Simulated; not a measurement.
# The vacancy V_Li in Li2O (Fm-3m) at charge +1, part 2 of 2

One charge state (+1) of a vacancy in Li2O (Fm-3m), run in a cell of 81 host atoms with 1 Li taken out.

Plane-wave PAW DFT, PBEsol; relaxation and single points of a defect supercell at fixed charge in a uniform background.

So far: The structure; Relaxation, PBEsol.

## Step 2: Relaxation, PBEsol (continued)

Level of this step: plane-wave PAW DFT, PBEsol; relaxation of all atoms of a defect supercell at fixed charge in a uniform background; PAW set soft_1.

The steps of the relaxation:

| step | energy less that of the first step (eV) | largest force component (eV/Å) |
| --- | --- | --- |
| 1 | 0.0000 | 0.8434 |
| 2 | -0.7141 | 0.5866 |
| 3 | -1.2644 | 0.1010 |
| 4 | -1.2808 | 0.0230 |
| 5 | -1.2812 | 0.0097 |

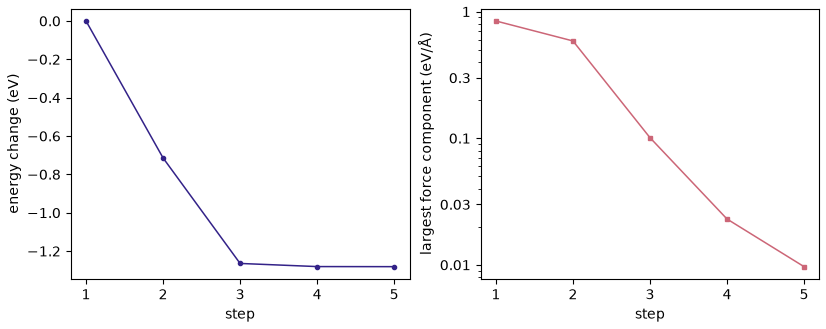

Energy and largest force along the relaxation.

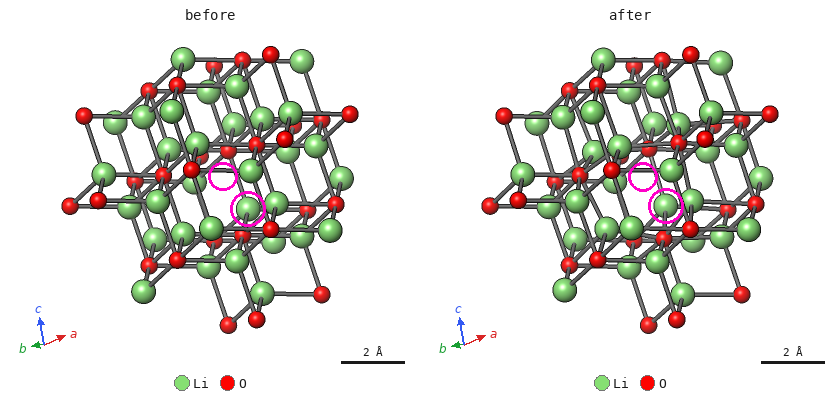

Before and after: the atoms that start within 5 Å of the centre. Li49, which moves most, is ringed if it is among them. A ring with no atom in it marks the empty centre.

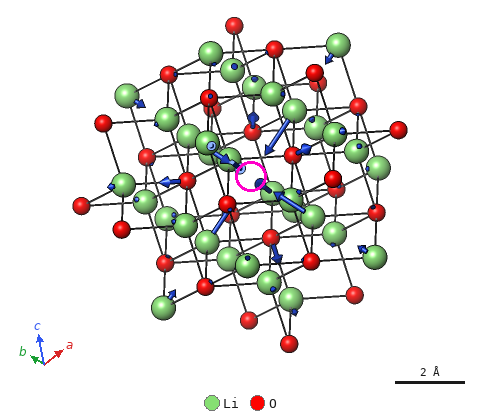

Displacements in the relaxation from the typed sites near the centre, exaggerated, the mean shift taken out; the longest in the cell stands for 0.23 Å. A ring marks the centre wherever it is empty.

The atoms that moved most (Å, from the sites as typed, ahead of the random displacement, the mean shift of all atoms taken out):

| atom | dx | dy | dz | length |
| --- | --- | --- | --- | --- |
| Li49 | 0.000 | 0.000 | -0.228 | 0.228 |
| Li25 | -0.226 | 0.000 | -0.001 | 0.226 |
| Li43 | 0.000 | -0.225 | -0.001 | 0.225 |
| Li40 | 0.205 | -0.002 | -0.002 | 0.205 |
| Li16 | -0.001 | -0.002 | 0.204 | 0.204 |
| Li22 | -0.002 | 0.203 | -0.002 | 0.203 |
| O53 | 0.072 | 0.072 | 0.072 | 0.125 |
| O44 | -0.071 | 0.070 | -0.071 | 0.122 |

The largest force component ends at 0.0097 eV/Å, within the tolerance of 0.02 eV/Å. The energy fell by 1.28 eV, counted from the randomly displaced start.

Neighbours of the ideal centre at the end:

| atom | distance (Å) |
| --- | --- |
| Li49 | 2.061 |
| Li25 | 2.063 |
| Li43 | 2.072 |
| Li22 | 2.079 |
| Li40 | 2.084 |
| Li16 | 2.085 |
| O26 | 2.100 |
| O50 | 2.100 |
| O44 | 2.108 |
| O53 | 2.112 |

## Step 3: Levels and charges at this geometry

The relaxed structure is kept and the sampling changed to a 2×2×2 shifted mesh. This run also reports how far each state near the gap is spread, and the spin density at the nuclei.

The sampling is now a 2×2×2 shifted mesh.

qp1_M2.point/input.yaml

```yaml
crystal:
  checkpoint: "../qp1_M2.relax.run"
  host: checkpoint
total_charge: 1
basis:
  ecutwfc: 420
  xc_grid: 2
hamiltonian:
  xc: pbesol
  pseudopotentials: { kind: paw, paw: { folder: soft_1 }, xc_functional: pbe }
kpoints:
  mp_grid: { grid: [2, 2, 2], shift: [0.5, 0.5, 0.5] }
magnetization:
  spin_polarized: true
  initial_magnetization: 2
  spin_locking: { lock_magnetization: hard }
scf:
  occupations: { method: fermi_dirac, width: 0.01 }
  max_iter: 100
output:
  forces: true
  eigenvalues: true
  charged_corrections:
    epsilon: 2.94
    static_epsilon: 7.44
    defect_position: [0.25, 0.583333, 0.583333]
  eigenstates: { localisation: true }
  populations: true
  efg: {}
checkpoint:
  read: "../qp1_M2.relax.run"
  write: "../qp1_M2.point.run"
  compress: false
  write_wavefunctions: false
  write_every: 100000
```

Command:

```bash
dft run input.yaml --threads 4 --pin off --max-ram 7536MiB --backend cpu --events-out ev --progress --plain --runs-dir out
```

Numbers of over 12 decimals in the logs are rounded to 6 here.

Output:

```text
[...]
crystal.checkpoint: the structure is that of <dir>, a `relax` run, at its step 5: its result, under pbesol at a charge of 1 e; 80 atoms read, 0 with a starting moment; crystal.structure_sha256 for this input is
[...]
Crystal: 80 atoms, lattice volume = 647.690 Å³
Basis set: ecut = 420 eV, 12627 PW (Γ), exchange–correlation on 144×144×144 points (8 copies of the dense FFT grid, shifted against one another)
Bands: 241, of which v1, the nominal top of the filled ones, is band 160 counted from 1 (159 counted from 0)
Symmetry: 1 space group operations
[...]
k-points: 4 of 8 (time reversal used)
[...]
Stability of the state it starts from, as read at its close in the collinear treatment: not read negative (Ritz values of 1 − χ₀K, real part plus size of imaginary part, from 0.97 to 1.1, by its mixing steps under no symmetry); [...]
Starting moments: Σ|m| = 2 μB on 80 of 80 sites; this step starts from the density that it was given
[...]
iter 1 solved again at ethr=1.74e-5 eV; its pass at ethr=3.10e-3 eV (dr2=5.56e-2 eV) is discarded
[...]
SCF iter  14: F=-25982.992904 eV  HF=-25982.992904 eV  |F-HF|=1.14e-9  |Δ(HF+E_count)|=   1.86e-9  Δρ=5.29e-7 (↑2.93e-7 ↓5.29e-7)  dr2=2.93e-9  dr2_m=3.68e-10  M=2.000 μB ∫|m|=2.217 μB  ethr=2.23e-12  ⟨swp⟩=2.0  Hψ=3240  notcnv=0
SCF 1 converged in 14 iterations: F = -25982.992904 eV  dr2 = 2.93e-9
[...]
SCF converged after 14 iterations
[...]
Magnetization: 2.0000 μB (161.0000 up, 159.0000 down)
Absolute magnetization: 2.2153 μB (∫|ρ↑−ρ↓|, with the PAW one-centre terms)
[...]
Per-site moments (μB) at R_I (Å): [(-8.568774466121473e-6, 0.810004), (-0.000260755, 0.816330), (0.048247, 0.807108), [... 77 left out ...]
Free energy (F): -25982.992904 eV
[...]
Internal energy: -25982.989732 eV  (E = F + TS)
E sigma→0 (E₀):  -25982.991318 eV
Entropy (-TS):   -0.003172 eV (-0.040 meV/atom)
Fermi energy:    2.688851 (↑ 5.413254, ↓ 2.661581) eV
[...]
--- Forces (eV/Å), atoms counted from 1 ---
  atom   1  Li    -0.01402770    -0.00911520    -0.01178607
  atom   2  Li     0.00534924     0.00373339     0.00509392
  [... 13 atoms left out ...]
  atom  16  Li     0.00440125     0.00645873     0.01936751
  [... 5 atoms left out ...]
  atom  22  Li     0.00492592     0.02035296     0.00737178
  [... 2 atoms left out ...]
  atom  25  Li     0.03148176     0.01065489     0.01196507
  atom  26  O     -0.01531727     0.00251285     0.00305157
  [... 13 atoms left out ...]
  atom  40  Li     0.01720024     0.00566680     0.00769284
  [... 2 atoms left out ...]
  atom  43  Li     0.00947704     0.02771085     0.01150894
  atom  44  O      0.00483918    -0.01445076     0.00463595
  [... 4 atoms left out ...]
  atom  49  Li     0.01018696     0.01082870     0.03462161
  atom  50  O      0.00379275     0.00346156    -0.01615185
  [... 2 atoms left out ...]
  atom  53  O     -0.01648505    -0.01461160    -0.01600688
  [... 27 atoms left out ...]
  max |Σ_I F_I| component: 1.21e-6 eV/Å
--- PAW observables at the nuclei: V_zz in 10²¹ V/m², potentials from the cell's mean, atoms counted from 1 ---
  [... 30 lines on atoms farther from the defect left out ...]
  atom  16  Li V_zz =    +0.178662   η = 0.7279   by run symmetry: allowed
            electrostatic potential = -166.775777 V   contact ρ = 93.190489 e/Å³   contact ρ_s (e/Å³): all electrons -0.011591, valence -0.011236
  [... 10 lines on atoms farther from the defect left out ...]
  atom  22  Li V_zz =    +0.177921   η = 0.7247   by run symmetry: allowed
[...]
atom  25  Li V_zz =    +0.193320   η = 0.8001   by run symmetry: allowed
[...]
atom  26  O  V_zz =    +0.337686   η = 0.2239   by run symmetry: allowed
[...]
atom  40  Li V_zz =    +0.179306   η = 0.7308   by run symmetry: allowed
[...]
atom  43  Li V_zz =    +0.191821   η = 0.7958   by run symmetry: allowed
[...]
atom  44  O  V_zz =    +0.336541   η = 0.2609   by run symmetry: allowed
[...]
atom  49  Li V_zz =    +0.194497   η = 0.8038   by run symmetry: allowed
[...]
atom  50  O  V_zz =    +0.312884   η = 0.2395   by run symmetry: allowed
[...]
atom  53  O  V_zz =    +0.221828   η = 0.0521   by run symmetry: allowed
[...]
--- Charged-cell corrections in eV (Makov–Payne, q = +1.000 e, ε = 2.940 of the electrons, 7.440 with the ions) ---
[...]
E_corr1          = +0.817507  (monopole, q²α_M/2εL)
  F Makov-Payne    = n/a  (the rows are of the electrons' constant alone; dft place-levels tells what screens the charge)
[...]
--- Band table (eV; the first three rows and the last of 8) ---
[...]
[... further k-points left out ...]
--- Löwdin populations: 80 sites ---
  site symbol       q [e]    m [muB]
     0     Li      2.2791    -0.0022
     1     Li      2.2787    -0.0020
  [... 13 atoms left out ...]
    15     Li      2.2733    -0.0031
  [... 5 atoms left out ...]
    21     Li      2.2733    -0.0031
  [... 2 atoms left out ...]
    24     Li      2.2729    -0.0031
    25      O      7.2151     0.1290
  [... 13 atoms left out ...]
    39     Li      2.2732    -0.0031
  [... 2 atoms left out ...]
    42     Li      2.2729    -0.0031
    43      O      7.2150     0.1291
  [... 4 atoms left out ...]
    48     Li      2.2729    -0.0031
    49      O      7.2152     0.1288
  [... 2 atoms left out ...]
    52      O      7.2200     0.1220
  [... 27 atoms left out ...]
  spilling = 0.012712 (of n_electrons = 320.000000)
```

The job ended after 1.8 min (4 threads of Intel Xeon 6975P-C (Granite Rapids), shared host; peak memory 3.5 GiB; 6.4 min of CPU time).

Reading the cycles: dr2 is the Hartree energy of the density residual (eV), the measure of convergence; HF is the Harris–Foulkes estimate of the energy, which meets the free energy F at convergence.

Under PBEsol at a 2×2×2 shifted mesh the largest force component on this structure is 0.04 eV/Å.

States next to the filling edge at the first k-point, on the run's own zero (eigenstates.tsv). The participation number counts the atoms that a state is spread over, of 80; bands count from 0.

| spin | band | energy (eV) | occupation | participation | largest share on | share |
| --- | --- | --- | --- | --- | --- | --- |
| down | 153 | 2.512 | 1.00 | 19.9 | O53 | 0.15 |
| down | 154 | 2.522 | 1.00 | 24.7 | O50 | 0.10 |
| down | 155 | 2.522 | 1.00 | 24.5 | O26 | 0.09 |
| down | 156 | 2.589 | 1.00 | 30.4 | O53 | 0.09 |
| down | 157 | 2.616 | 0.99 | 25.9 | O50 | 0.11 |
| down | 158 | 2.617 | 0.99 | 25.9 | O26 | 0.10 |
| down | 159 | 2.803 | 0.00 | 31.9 | O50 | 0.06 |
| down | 160 | 2.804 | 0.00 | 31.9 | O26 | 0.06 |
| down | 161 | 8.409 | 0.00 | 77.3 | Li49 | 0.02 |
| down | 162 | 8.492 | 0.00 | 73.6 | Li54 | 0.02 |
| down | 163 | 8.556 | 0.00 | 74.2 | Li49 | 0.02 |
| up | 155 | 2.408 | 1.00 | 26.0 | O26 | 0.10 |
| up | 156 | 2.477 | 1.00 | 35.4 | O56 | 0.04 |
| up | 157 | 2.495 | 1.00 | 31.9 | O50 | 0.07 |
| up | 158 | 2.496 | 1.00 | 31.9 | O26 | 0.07 |
| up | 159 | 2.688 | 1.00 | 33.7 | O20 | 0.04 |
| up | 160 | 2.689 | 1.00 | 33.7 | O77 | 0.04 |
| up | 161 | 8.401 | 0.00 | 77.1 | Li49 | 0.02 |
| up | 162 | 8.492 | 0.00 | 73.6 | Li54 | 0.02 |
| up | 163 | 8.556 | 0.00 | 74.2 | Li49 | 0.02 |
| up | 164 | 8.557 | 0.00 | 74.2 | Li43 | 0.02 |
| up | 165 | 8.999 | 0.00 | 71.4 | Li40 | 0.03 |

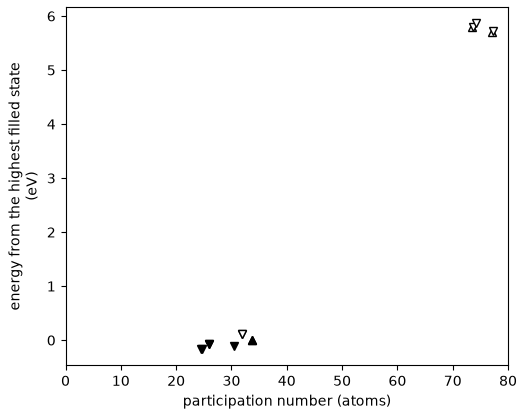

States next to the filling edge at the first k-point: energy against spread. Filled marks are occupied, open marks empty; triangles up and down are the spins.

Under PBEsol at the first k-point of a 2×2×2 shifted mesh, the highest filled state is spin up, spread over 34 of 80 atoms, and the lowest empty one, 0.11 eV above it, is spin down, spread over 32 of 80 atoms.

Valence electrons by atom (Löwdin), nearest atoms first, with the excess over far atoms of the same element, which can also hold differences between inequivalent host sites (the log counts sites from 0):

| atom | distance from the centre (Å) | electrons | excess |
| --- | --- | --- | --- |
| Li49 | 2.06 | 2.273 | -0.006 |
| Li25 | 2.06 | 2.273 | -0.006 |
| Li43 | 2.07 | 2.273 | -0.006 |
| Li22 | 2.08 | 2.273 | -0.005 |
| Li40 | 2.08 | 2.273 | -0.005 |
| Li16 | 2.08 | 2.273 | -0.005 |
| O26 | 2.10 | 7.215 | -0.020 |
| O50 | 2.10 | 7.215 | -0.019 |

The largest moments in the atoms' spheres: O44 0.10, O26 0.10, O50 0.10, O53 0.10, O62 0.07, O29 0.07 μB.

Isotropic hyperfine couplings from the contact spin densities (Fermi contact term with core polarisation, no dipolar part), the largest:

| atom | isotope | distance from the centre (Å) | contact spin density (e/Å³) | A (MHz) |
| --- | --- | --- | --- | --- |
| Li34 | 7Li | 4.01 | -0.0131 | -1.7 |
| Li79 | 7Li | 4.00 | -0.0131 | -1.7 |
| Li46 | 7Li | 4.00 | -0.0131 | -1.7 |
| O26 | 17O | 2.10 | 0.0361 | -1.6 |
| O44 | 17O | 2.11 | 0.0361 | -1.6 |
| O50 | 17O | 2.10 | 0.0361 | -1.6 |
| Li52 | 7Li | 4.00 | -0.0124 | -1.6 |
| Li22 | 7Li | 2.08 | -0.0116 | -1.5 |
| Li40 | 7Li | 2.08 | -0.0116 | -1.5 |
| Li16 | 7Li | 2.08 | -0.0116 | -1.5 |

From the caveats of place-levels on the PBEsol run of this state at a 2×2×2 shifted mesh, each cut to its opening words:

- charge +1 (2 μB): how wide its charge is, is not read beside other atoms or cores, and a band state would take no correction
- charge +1 (2 μB): its displacements don't fall off away from the defect: farther atoms stand 0.017 Å off the host's places
- charge +1 (2 μB): its moments are held at its close (magnetization.spin_locking), by a field of 0.014 eV a Bohr magneton, and its energy and levels are of the state that this [...]

## Step 4: What came out

* charge: +1
* total moment: 2.00 μB, locked in the input
* energy gained in the first finished relaxation of this state as set up: 1.28 eV, from the randomly displaced start
* largest displacement from the ideal sites: 0.23 Å
* atoms nearest to the centre: Li 2.06, Li 2.06, Li 2.07, Li 2.08, Li 2.08, Li 2.08, O 2.10, O 2.10, O 2.11, O 2.11 Å
* highest filled state at the first k-point: spin up, spread over 34 of 80 atoms
* lowest empty state at the first k-point: 0.11 eV above it, spin down, spread over 32 of 80 atoms
* largest moment in an atom's sphere: 0.10 μB on O44; 3 others come within a tenth of that

In words: At charge +1 the cell relaxes by 1.28 eV from its start (a figure that depends in part on that start) in its first finished relaxation; after the last one (PBEsol) atoms stand up to 0.23 Å from the ideal sites; at the first k-point the highest filled state is spread over 34 of 80 atoms and the lowest empty one lies 0.11 eV above it. place-levels (PBEsol) holds charge +1 at 0 μB (lowest) and 2 μB (0.01 eV over the lowest), and puts (+1/0) at 0.00 eV (with band filling) above the valence top, with a gap of 4.88 eV. The energy fell by 1.281 eV from the randomly displaced start; against the sites as typed, Li49 ends farthest off, by 0.23 Å, once the mean shift is taken out. Under PBEsol the spin or a carrier reads as spread out; as far as it is, those hyperfine couplings shrink as the cell grows and aren't those of a centre alone. Limits: PBEsol makes the gap too small and tends to spread out bound carriers.

[Logs are printed without paths, hosts, clocks, repeated set-up lines and the standing remarks that a program may print on its own settings, such as how far it seeks lower states.]

[Hosts, paths, dates, database ids (printed as entryN), source tags and the programs' standing remarks are cut or masked in the printed files.]

[A defect's name tells the site on which it was built; relaxed atoms can leave that site.]

[For some hosts the program warned that the k-mesh of the response run may be too coarse for force constants and the static dielectric constant; such warnings are not shown here.]
